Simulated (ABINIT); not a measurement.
# Completion of the band sum in GW: LiHF2 (C2/m), part 2 of 2

Can a closure trick stand in for empty bands in GW on LiHF2 (C2/m)?

ABINIT 10.8.3.22 (patched build); PBEsol and many-body steps on it, plane waves. Known limits of the many-body steps: not at the basis limit; coarse k mesh.

So far. Step 3 (Screening, 4×4×2 mesh, 33 bands, screening to 122.5 eV): Local fields lower ε∞ by 5 %. On a Γ-centred mesh this coarse the value itself is usually too large, while a short band sum pulls it down. Step 4 (33 bands): The gap on the mesh goes from 8.41 eV to 12.59 eV, a correction of +4.18 eV.

### 6. 17 bands

This step: G0W0 on PBEsol, plane waves, norm-conserving pseudopotentials.

The input, run.abi:

```
acell 3*1.0 Angstrom
rprim 
  2.547496000000 -1.534899000000 0.000000000000
  2.547496000000 1.534899000000 0.000000000000
  -2.526944000000 -0.000000000000 4.201520000000
ntypat 3
znucl 3 1 9
natom 4
typat 1 2 3 3
xred 
  0.000000000000 0.000000000000 0.000000000000
  0.000000000000 0.000000000000 0.500000000000
  0.209803000000 0.209803000000 0.750702000000
  0.790197000000 0.790197000000 0.249298000000
pp_dirpath "pseudos"
pseudos "Li.upf, H.upf, F.upf"
ecut 36
ngkpt 4 4 2
nshiftk 1
shiftk 0 0 0
kptopt 1
chksymbreak 0
istwfk *1
occopt 1
irdwfk 1
optdriver 4
nband 17
gwcalctyp 0
ecutsigx 36
symsigma 1
nkptgw 2
kptgw 
  0.0000000000 0.0000000000 0.5000000000
  0.0000000000 0.0000000000 0.0000000000
bdgw 
  8 11
  8 11
ecuteps 4.5
irdscr 1
ppmodel 1
indata_prefix "in"
outdata_prefix "out"
tmpdata_prefix "tmp"
```

Run with:

```bash
> abinit run.abi > log
```

Numbers of over 12 decimals in the logs are rounded to 6 here.

Output:

```text
.Version 10.8.3.22 of ABINIT. v10.8.2 released Aug 2026.

 Symmetries : space group C2/m (# 12); Bravais mC (1-face-center monocl.)
[... echo of the input left out ...]
== DATASET  1 ==================================================================
-   mpi_nproc: 1, omp_nthreads: -1 (-1 if OMP is not activated)

--- !DatasetInfo
iteration_state: {dtset: 1, }
dimensions: {natom: 4, nkpt: 14, mband: 17, nsppol: 1, nspinor: 1, nspden: 1, mpw: 2327, }
cutoff_energies: {ecut:  36.0, pawecutdg:  -1.0, }
electrons: {nelect:   1.80000000E+01, charge:   0.00000000E+00, occopt:   1.00000000E+00, tsmear:   1.00000000E-02, }

 SIGMA: Calculation of the GW corrections

 Based on a program developped by R.W. Godby, V. Olevano, G. Onida, and L. Reining.
 Incorporated in ABINIT by V. Olevano, G.-M. Rignanese, and M. Torrent.
.Using double precision arithmetic ; gwpc =  8

[... cell and pseudopotentials left out ...]
--------------------------------------------------------------------------------

 ==== K-mesh for the wavefunctions ====
 Number of points in the irreducible wedge :    14
[... list of points left out ...]
 Together with  4 symmetry operations and time-reversal symmetry
 yields    32 points in the full Brillouin Zone.

 ==== Q-mesh for screening function ====
 Number of points in the irreducible wedge :    14
[... list of points left out ...]
 Together with  4 symmetry operations and time-reversal symmetry
 yields    32 points in the full Brillouin Zone.

 vcoul_init : cutoff-mode = AUXILIARY_FUNCTION
 q-points for optical limit:   1
     1)      0.000010    0.000020    0.000030
 setmesh: FFT mesh size selected  =    27x   27x   45
          total number of points  =        32805

 Number of electrons calculated from density =   18.0000; Expected =   18.0000
[...]
number of omega for Sigma on real axis              0
 max omega for Sigma on real axis  [eV]           0.00
 zcut for avoiding poles [eV]                     0.10

 EPSILON^-1 parameters (SCR file):
 dimension of the eps^-1 matrix on file            105
 dimension of the eps^-1 matrix used               105
 number of plane-waves for wavefunctions          2327
 number of bands                                    17
 number of q-points in IBZ                          14
 number of frequencies                               2
 number of real frequencies                          1
 number of imag frequencies                          1

 matrix elements of self-energy operator (all in [eV])

 Perturbative Calculation

--- !SelfEnergy_ee
iteration_state: {dtset: 1, }
kpoint     : [   0.000,    0.000,    0.500, ]
spin       : 1
KS_gap     :    9.591
QP_gap     :   14.614
Delta_QP_KS:    5.023
data: !SigmaeeData |
     Band     E0 <VxcDFT>   SigX SigC(E0)      Z dSigC/dE  Sig(E)    E-E0       E
        8  -2.711 -22.449 -30.373   4.895   0.826  -0.210 -24.952  -2.502  -5.213
        9  -2.601 -22.716 -30.636   4.922   0.826  -0.211 -25.192  -2.476  -5.077
       10   6.990 -10.436  -5.691  -1.917   0.901  -0.110  -7.889   2.547   9.537
[...]
--- !SelfEnergy_ee
iteration_state: {dtset: 1, }
kpoint     : [   0.000,    0.000,    0.000, ]
spin       : 1
KS_gap     :    8.531
QP_gap     :   13.215
Delta_QP_KS:    4.684
data: !SigmaeeData |
     Band     E0 <VxcDFT>   SigX SigC(E0)      Z dSigC/dE  Sig(E)    E-E0       E
[...]
10   5.807 -10.780  -6.129  -1.962   0.902  -0.108  -8.354   2.427   8.234
       11  10.146  -8.563  -3.435  -2.090   0.909  -0.100  -5.800   2.762  12.909

== END DATASET(S) ==============================================================
================================================================================

 -outvars: echo values of variables after computation  --------
           etotal      0.0000000000E+00
            nband          17
             nkpt          14
          spgroup          12
 [... the other variables as echoed above ...]

 Calculation completed.
```

Wall time 2.8 s (1 MPI rank of Arm Neoverse V2, shared host); peak memory 0.18 GiB.

This step gave:

```yaml
g0w0_gap_on_the_points_computed: 13.21 eV
starting_gap_on_the_mesh: 8.408 eV
k_of_the_valence_top: 0, 0, 0
k_of_the_conduction_bottom: 0, 0, 0
z_at_the_valence_top: 0.83
z_at_the_conduction_bottom: 0.902
least_direct_g0w0_gap_on_the_computed_points: 13.21 eV
```

Against G0W0 in ABINIT (4×4×2 mesh, 33 bands, screening to 122.5 eV, Godby-Needs plasmon pole), the gap moves by +0.628 eV.

### 7. Screening, 4×4×2 mesh, 17 bands, screening to 122.5 eV

This step: RPA screening on PBEsol, plane waves, norm-conserving pseudopotentials.

Changes to run.abi since step 6:

```diff
@@ -25,17 +25,10 @@
 irdwfk 1
-optdriver 4
+optdriver 3
 nband 17
-gwcalctyp 0
-ecutsigx 36
-symsigma 1
-nkptgw 2
-kptgw 
-  0.0000000000 0.0000000000 0.5000000000
-  0.0000000000 0.0000000000 0.0000000000
-bdgw 
-  8 11
-  8 11
 ecuteps 4.5
-irdscr 1
-ppmodel 1
+inclvkb 2
+awtr 1
+symchi 1
+gwcomp 1
+gwencomp 1.5
 indata_prefix "in"
```

Run with:

```bash
> abinit run.abi > log
```

Output:

```text
.Version 10.8.3.22 of ABINIT. v10.8.2 released Aug 2026.

 Symmetries : space group C2/m (# 12); Bravais mC (1-face-center monocl.)
[... echo of the input left out ...]
== DATASET  1 ==================================================================
-   mpi_nproc: 1, omp_nthreads: -1 (-1 if OMP is not activated)

--- !DatasetInfo
iteration_state: {dtset: 1, }
dimensions: {natom: 4, nkpt: 14, mband: 17, nsppol: 1, nspinor: 1, nspden: 1, mpw: 2327, }
cutoff_energies: {ecut:  36.0, pawecutdg:  -1.0, }
[...]
--------------------------------------------------------------------------------
[... chi0 elements left out ...]
 For q-point:  0.000010 0.000020 0.000030
  dielectric constant =   1.9733
  dielectric constant without local fields =   2.0404

  Average fulfillment of the sum rule on Im[epsilon] for q-point    1 :     91.25  [%]
[... wings left out ...]
  q-point number  2        q = ( 0.250000, 0.000000, 0.000000) [r.l.u.]
--------------------------------------------------------------------------------
[... chi0 elements left out ...]
  Average fulfillment of the sum rule on Im[epsilon] for q-point    2 :    103.25  [%]

 [... 12 further q-points ...]
```

The job ended after 13 s (1 MPI rank; peak memory 0.17 GiB).

Numbers from this step:

```
ε∞ with local fields, on this mesh, along the program's q direction : 1.973
the same without local fields                                       : 2.040
plasma frequency                                                    : 27.48 eV
plane waves in the screening matrix                                 : 105
```

### 8. 17 bands, completed

This step: G0W0 on PBEsol, plane waves, norm-conserving pseudopotentials.

Changes to run.abi since step 7:

```diff
@@ -25,8 +25,17 @@
 irdwfk 1
-optdriver 3
+optdriver 4
 nband 17
+gwcalctyp 0
+ecutsigx 36
+symsigma 1
+nkptgw 2
+kptgw 
+  0.0000000000 0.0000000000 0.5000000000
+  0.0000000000 0.0000000000 0.0000000000
+bdgw 
+  8 11
+  8 11
 ecuteps 4.5
-inclvkb 2
-awtr 1
-symchi 1
+irdscr 1
+ppmodel 1
 gwcomp 1
```

Run with:

```bash
> abinit run.abi > log
```

Output:

```text
.Version 10.8.3.22 of ABINIT. v10.8.2 released Aug 2026.

 Symmetries : space group C2/m (# 12); Bravais mC (1-face-center monocl.)
[... echo of the input left out ...]
== DATASET  1 ==================================================================
-   mpi_nproc: 1, omp_nthreads: -1 (-1 if OMP is not activated)

--- !DatasetInfo
iteration_state: {dtset: 1, }
dimensions: {natom: 4, nkpt: 14, mband: 17, nsppol: 1, nspinor: 1, nspden: 1, mpw: 2327, }
cutoff_energies: {ecut:  36.0, pawecutdg:  -1.0, }
[...]
Band     E0 <VxcDFT>   SigX SigC(E0)      Z dSigC/dE  Sig(E)    E-E0       E
[...]
10   5.807 -10.780  -6.129  -2.880   0.903  -0.108  -9.181   1.599   7.406
       11  10.146  -8.563  -3.435  -3.058   0.911  -0.098  -6.677   1.886  12.032

== END DATASET(S) ==============================================================
================================================================================

 -outvars: echo values of variables after computation  --------
           etotal      0.0000000000E+00
            nband          17
             nkpt          14
          spgroup          12
 [... the other variables as echoed above ...]

 Calculation completed.
```

The job ended after 2.9 s (1 MPI rank; peak memory 0.18 GiB).

This step gave:

| Quantity | Value |
| --- | --- |
| G0W0 gap on the points computed | 13.04 eV |
| starting gap on the mesh | 8.408 eV |
| k of the valence top | 0, 0, 0 |
| k of the conduction bottom | 0, 0, 0 |
| least direct G0W0 gap on the computed points | 13.04 eV |

Against G0W0 in ABINIT (4×4×2 mesh, 33 bands, screening to 122.5 eV, Godby-Needs plasmon pole), the gap moves by +0.450 eV.

### 9. Screening, 4×4×2 mesh, 17 bands, screening to 122.5 eV

This step: RPA screening on PBEsol, plane waves, norm-conserving pseudopotentials.

Changes to run.abi since step 8:

```diff
@@ -25,19 +25,8 @@
 irdwfk 1
-optdriver 4
+optdriver 3
 nband 17
-gwcalctyp 0
-ecutsigx 36
-symsigma 1
-nkptgw 2
-kptgw 
-  0.0000000000 0.0000000000 0.5000000000
-  0.0000000000 0.0000000000 0.0000000000
-bdgw 
-  8 11
-  8 11
 ecuteps 4.5
-irdscr 1
-ppmodel 1
-gwcomp 1
-gwencomp 1.5
+inclvkb 2
+awtr 1
+symchi 1
 indata_prefix "in"
```

Run with:

```bash
> abinit run.abi > log
```

Output:

```text
.Version 10.8.3.22 of ABINIT. v10.8.2 released Aug 2026.

 Symmetries : space group C2/m (# 12); Bravais mC (1-face-center monocl.)
[... echo of the input left out ...]
== DATASET  1 ==================================================================
-   mpi_nproc: 1, omp_nthreads: -1 (-1 if OMP is not activated)

--- !DatasetInfo
iteration_state: {dtset: 1, }
dimensions: {natom: 4, nkpt: 14, mband: 17, nsppol: 1, nspinor: 1, nspden: 1, mpw: 2327, }
cutoff_energies: {ecut:  36.0, pawecutdg:  -1.0, }
[...]
--------------------------------------------------------------------------------
[... chi0 elements left out ...]
 For q-point:  0.000010 0.000020 0.000030
  dielectric constant =   1.9684
  dielectric constant without local fields =   2.0404

  Average fulfillment of the sum rule on Im[epsilon] for q-point    1 :     14.85  [%]
[... wings left out ...]
  q-point number  2        q = ( 0.250000, 0.000000, 0.000000) [r.l.u.]
--------------------------------------------------------------------------------
[... chi0 elements left out ...]
  Average fulfillment of the sum rule on Im[epsilon] for q-point    2 :     24.16  [%]

 [... 12 further q-points ...]
```

Wall time 5.1 s (1 MPI rank); peak memory 0.17 GiB.

This step gave:

```
ε∞ with local fields, on this mesh, along the program's q direction : 1.968
the same without local fields                                       : 2.040
plasma frequency                                                    : 27.48 eV
plane waves in the screening matrix                                 : 105
```

### 10. 17 bands

This step: G0W0 on PBEsol, plane waves, norm-conserving pseudopotentials.

Changes to run.abi since step 9:

```diff
@@ -25,8 +25,17 @@
 irdwfk 1
-optdriver 3
+optdriver 4
 nband 17
+gwcalctyp 0
+ecutsigx 36
+symsigma 1
+nkptgw 2
+kptgw 
+  0.0000000000 0.0000000000 0.5000000000
+  0.0000000000 0.0000000000 0.0000000000
+bdgw 
+  8 11
+  8 11
 ecuteps 4.5
-inclvkb 2
-awtr 1
-symchi 1
+irdscr 1
+ppmodel 1
 indata_prefix "in"
```

Run with:

```bash
> abinit run.abi > log
```

Output:

```text
.Version 10.8.3.22 of ABINIT. v10.8.2 released Aug 2026.

 Symmetries : space group C2/m (# 12); Bravais mC (1-face-center monocl.)
[... echo of the input left out ...]
== DATASET  1 ==================================================================
-   mpi_nproc: 1, omp_nthreads: -1 (-1 if OMP is not activated)

--- !DatasetInfo
iteration_state: {dtset: 1, }
dimensions: {natom: 4, nkpt: 14, mband: 17, nsppol: 1, nspinor: 1, nspden: 1, mpw: 2327, }
cutoff_energies: {ecut:  36.0, pawecutdg:  -1.0, }
[...]
Band     E0 <VxcDFT>   SigX SigC(E0)      Z dSigC/dE  Sig(E)    E-E0       E
[...]
10   5.807 -10.780  -6.129  -1.962   0.902  -0.108  -8.354   2.427   8.234
       11  10.146  -8.563  -3.435  -2.090   0.909  -0.100  -5.800   2.762  12.909

== END DATASET(S) ==============================================================
================================================================================

 -outvars: echo values of variables after computation  --------
           etotal      0.0000000000E+00
            nband          17
             nkpt          14
          spgroup          12
 [... the other variables as echoed above ...]

 Calculation completed.
```

Run time: 2.8 s. Hardware: 1 MPI rank; peak memory 0.18 GiB.

Numbers from this step:

```
G0W0 gap on the points computed              : 13.21 eV
starting gap on the mesh                     : 8.408 eV
k of the valence top                         : 0, 0, 0
k of the conduction bottom                   : 0, 0, 0
least direct G0W0 gap on the computed points : 13.21 eV
```

Against G0W0 in ABINIT (4×4×2 mesh, 33 bands, screening to 122.5 eV, Godby-Needs plasmon pole), the gap moves by +0.628 eV.

### 11. Screening, 4×4×2 mesh, 17 bands, screening to 122.5 eV

This step: RPA screening on PBEsol, plane waves, norm-conserving pseudopotentials.

Changes to run.abi since step 10:

```diff
@@ -25,17 +25,10 @@
 irdwfk 1
-optdriver 4
+optdriver 3
 nband 17
-gwcalctyp 0
-ecutsigx 36
-symsigma 1
-nkptgw 2
-kptgw 
-  0.0000000000 0.0000000000 0.5000000000
-  0.0000000000 0.0000000000 0.0000000000
-bdgw 
-  8 11
-  8 11
 ecuteps 4.5
-irdscr 1
-ppmodel 1
+inclvkb 2
+awtr 1
+symchi 1
+gwcomp 1
+gwencomp 3
 indata_prefix "in"
```

Run with:

```bash
> abinit run.abi > log
```

Output:

```text
.Version 10.8.3.22 of ABINIT. v10.8.2 released Aug 2026.

 Symmetries : space group C2/m (# 12); Bravais mC (1-face-center monocl.)
[... echo of the input left out ...]
== DATASET  1 ==================================================================
-   mpi_nproc: 1, omp_nthreads: -1 (-1 if OMP is not activated)

--- !DatasetInfo
iteration_state: {dtset: 1, }
dimensions: {natom: 4, nkpt: 14, mband: 17, nsppol: 1, nspinor: 1, nspden: 1, mpw: 2327, }
cutoff_energies: {ecut:  36.0, pawecutdg:  -1.0, }
[...]
--------------------------------------------------------------------------------
[... chi0 elements left out ...]
 For q-point:  0.000010 0.000020 0.000030
  dielectric constant =   1.9717
  dielectric constant without local fields =   2.0404

  Average fulfillment of the sum rule on Im[epsilon] for q-point    1 :    138.36  [%]
[... wings left out ...]
  q-point number  2        q = ( 0.250000, 0.000000, 0.000000) [r.l.u.]
--------------------------------------------------------------------------------
[... chi0 elements left out ...]
  Average fulfillment of the sum rule on Im[epsilon] for q-point    2 :    152.32  [%]

 [... 12 further q-points ...]
```

The job ended after 13 s (1 MPI rank; peak memory 0.17 GiB).

This step gave:

```yaml
eps_infinity_with_local_fields_on_this_mesh_along_the_program_s_q_direction: 1.972
the_same_without_local_fields: 2.040
plasma_frequency: 27.48 eV
plane_waves_in_the_screening_matrix: 105
```

### 12. 17 bands, completed

This step: G0W0 on PBEsol, plane waves, norm-conserving pseudopotentials.

Changes to run.abi since step 11:

```diff
@@ -25,8 +25,17 @@
 irdwfk 1
-optdriver 3
+optdriver 4
 nband 17
+gwcalctyp 0
+ecutsigx 36
+symsigma 1
+nkptgw 2
+kptgw 
+  0.0000000000 0.0000000000 0.5000000000
+  0.0000000000 0.0000000000 0.0000000000
+bdgw 
+  8 11
+  8 11
 ecuteps 4.5
-inclvkb 2
-awtr 1
-symchi 1
+irdscr 1
+ppmodel 1
 gwcomp 1
```

Run with:

```bash
> abinit run.abi > log
```

Output:

```text
.Version 10.8.3.22 of ABINIT. v10.8.2 released Aug 2026.

 Symmetries : space group C2/m (# 12); Bravais mC (1-face-center monocl.)
[... echo of the input left out ...]
== DATASET  1 ==================================================================
-   mpi_nproc: 1, omp_nthreads: -1 (-1 if OMP is not activated)

--- !DatasetInfo
iteration_state: {dtset: 1, }
dimensions: {natom: 4, nkpt: 14, mband: 17, nsppol: 1, nspinor: 1, nspden: 1, mpw: 2327, }
cutoff_energies: {ecut:  36.0, pawecutdg:  -1.0, }
[...]
Band     E0 <VxcDFT>   SigX SigC(E0)      Z dSigC/dE  Sig(E)    E-E0       E
[...]
10   5.807 -10.780  -6.129  -2.528   0.904  -0.107  -8.862   1.919   7.726
       11  10.146  -8.563  -3.435  -2.668   0.911  -0.097  -6.321   2.242  12.389

== END DATASET(S) ==============================================================
================================================================================

 -outvars: echo values of variables after computation  --------
           etotal      0.0000000000E+00
            nband          17
             nkpt          14
          spgroup          12
 [... the other variables as echoed above ...]

 Calculation completed.
```

Run time: 2.9 s. Hardware: 1 MPI rank; peak memory 0.18 GiB.

This step gave:

| Property | Result |
| --- | --- |
| G0W0 gap on the points computed | 13.05 eV |
| starting gap on the mesh | 8.408 eV |
| k of the valence top | 0, 0, 0 |
| k of the conduction bottom | 0, 0, 0 |
| least direct G0W0 gap on the computed points | 13.05 eV |

Against G0W0 in ABINIT (4×4×2 mesh, 33 bands, screening to 122.5 eV, Godby-Needs plasmon pole), the gap moves by +0.464 eV.

### 13. Side by side

Times are wall times on 1 MPI rank of Arm Neoverse V2, shared host, good to a factor of about two. A run's time includes the screening step that it read.

| run | mesh | bands | screening cutoff (eV) | DFT gap (eV) | gap on the mesh (eV) | direct (eV) | ε∞ used | time |
| --- | --- | --- | --- | --- | --- | --- | --- | --- |
| 33 bands | 4×4×2 | 33 | 122.5 | 8.408 | 12.587 | 12.587 | 2.05 | 16 s |
| 17 bands | 4×4×2 | 17 | 122.5 | 8.408 | 13.215 | 13.215 | 1.97 | 7.9 s |
| 17 bands, completed | 4×4×2 | 17 | 122.5 | 8.408 | 13.037 | 13.037 | 1.97 | 16 s |
| 17 bands | 4×4×2 | 17 | 122.5 | 8.408 | 13.215 | 13.215 | 1.97 | 7.9 s |
| 17 bands, completed | 4×4×2 | 17 | 122.5 | 8.408 | 13.051 | 13.051 | 1.97 | 16 s |

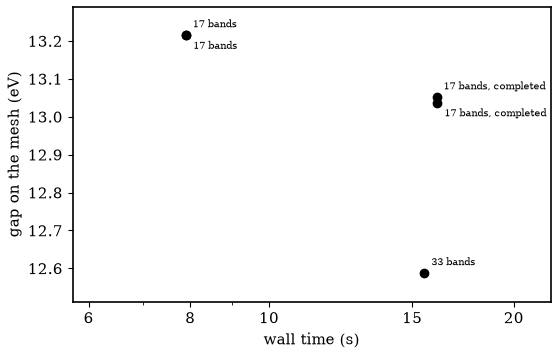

Result against wall time.

### 14. Results

```
33 bands            : 12.587 eV
17 bands            : 13.215 eV
17 bands, completed : 13.037 eV
17 bands            : 13.215 eV
17 bands, completed : 13.051 eV
```

What this shows: 17 bands: +0.628 eV against 33 bands. 17 bands, completed: +0.450 eV against 33 bands. 17 bands, completed: +0.464 eV against 33 bands. The row with most bands is itself short of the limit, so it is no exact reference, and agreement of a truncated run with it can be a cancellation between the edges. In the G0W0 runs levels were corrected at 2 k points alone, so a gap called «on the mesh» is the least over those, and an edge elsewhere would be missed. The 4×4×2 mesh is coarse for this cell, which bears on the long-range parts of exchange and screening.

[Paths, hosts, dates, memory and timing lines, banners, echoed tables and standing remarks are left out of the program output.]

[Logs are printed without paths, hosts, clocks, repeated set-up lines and the standing remarks that a program may print on its own settings, such as how far it seeks lower states.]

[Runs of the session that timed out or met a known fault of the program may be left out.]

[Hosts, paths, dates, database ids (printed as entryN), source tags and the programs' standing remarks are cut or masked in the printed files.]

[G0W0 gaps are taken among the corrected bands and points alone; a level outside them can change the order at an edge.]

[Where the unnamed code stands beside ABINIT at settings called matched, ABINIT's density can come from a denser mesh and the files from another edition; pairs whose starting gaps differed by over 0.03 eV were left out, so agreement reads better than it is.]
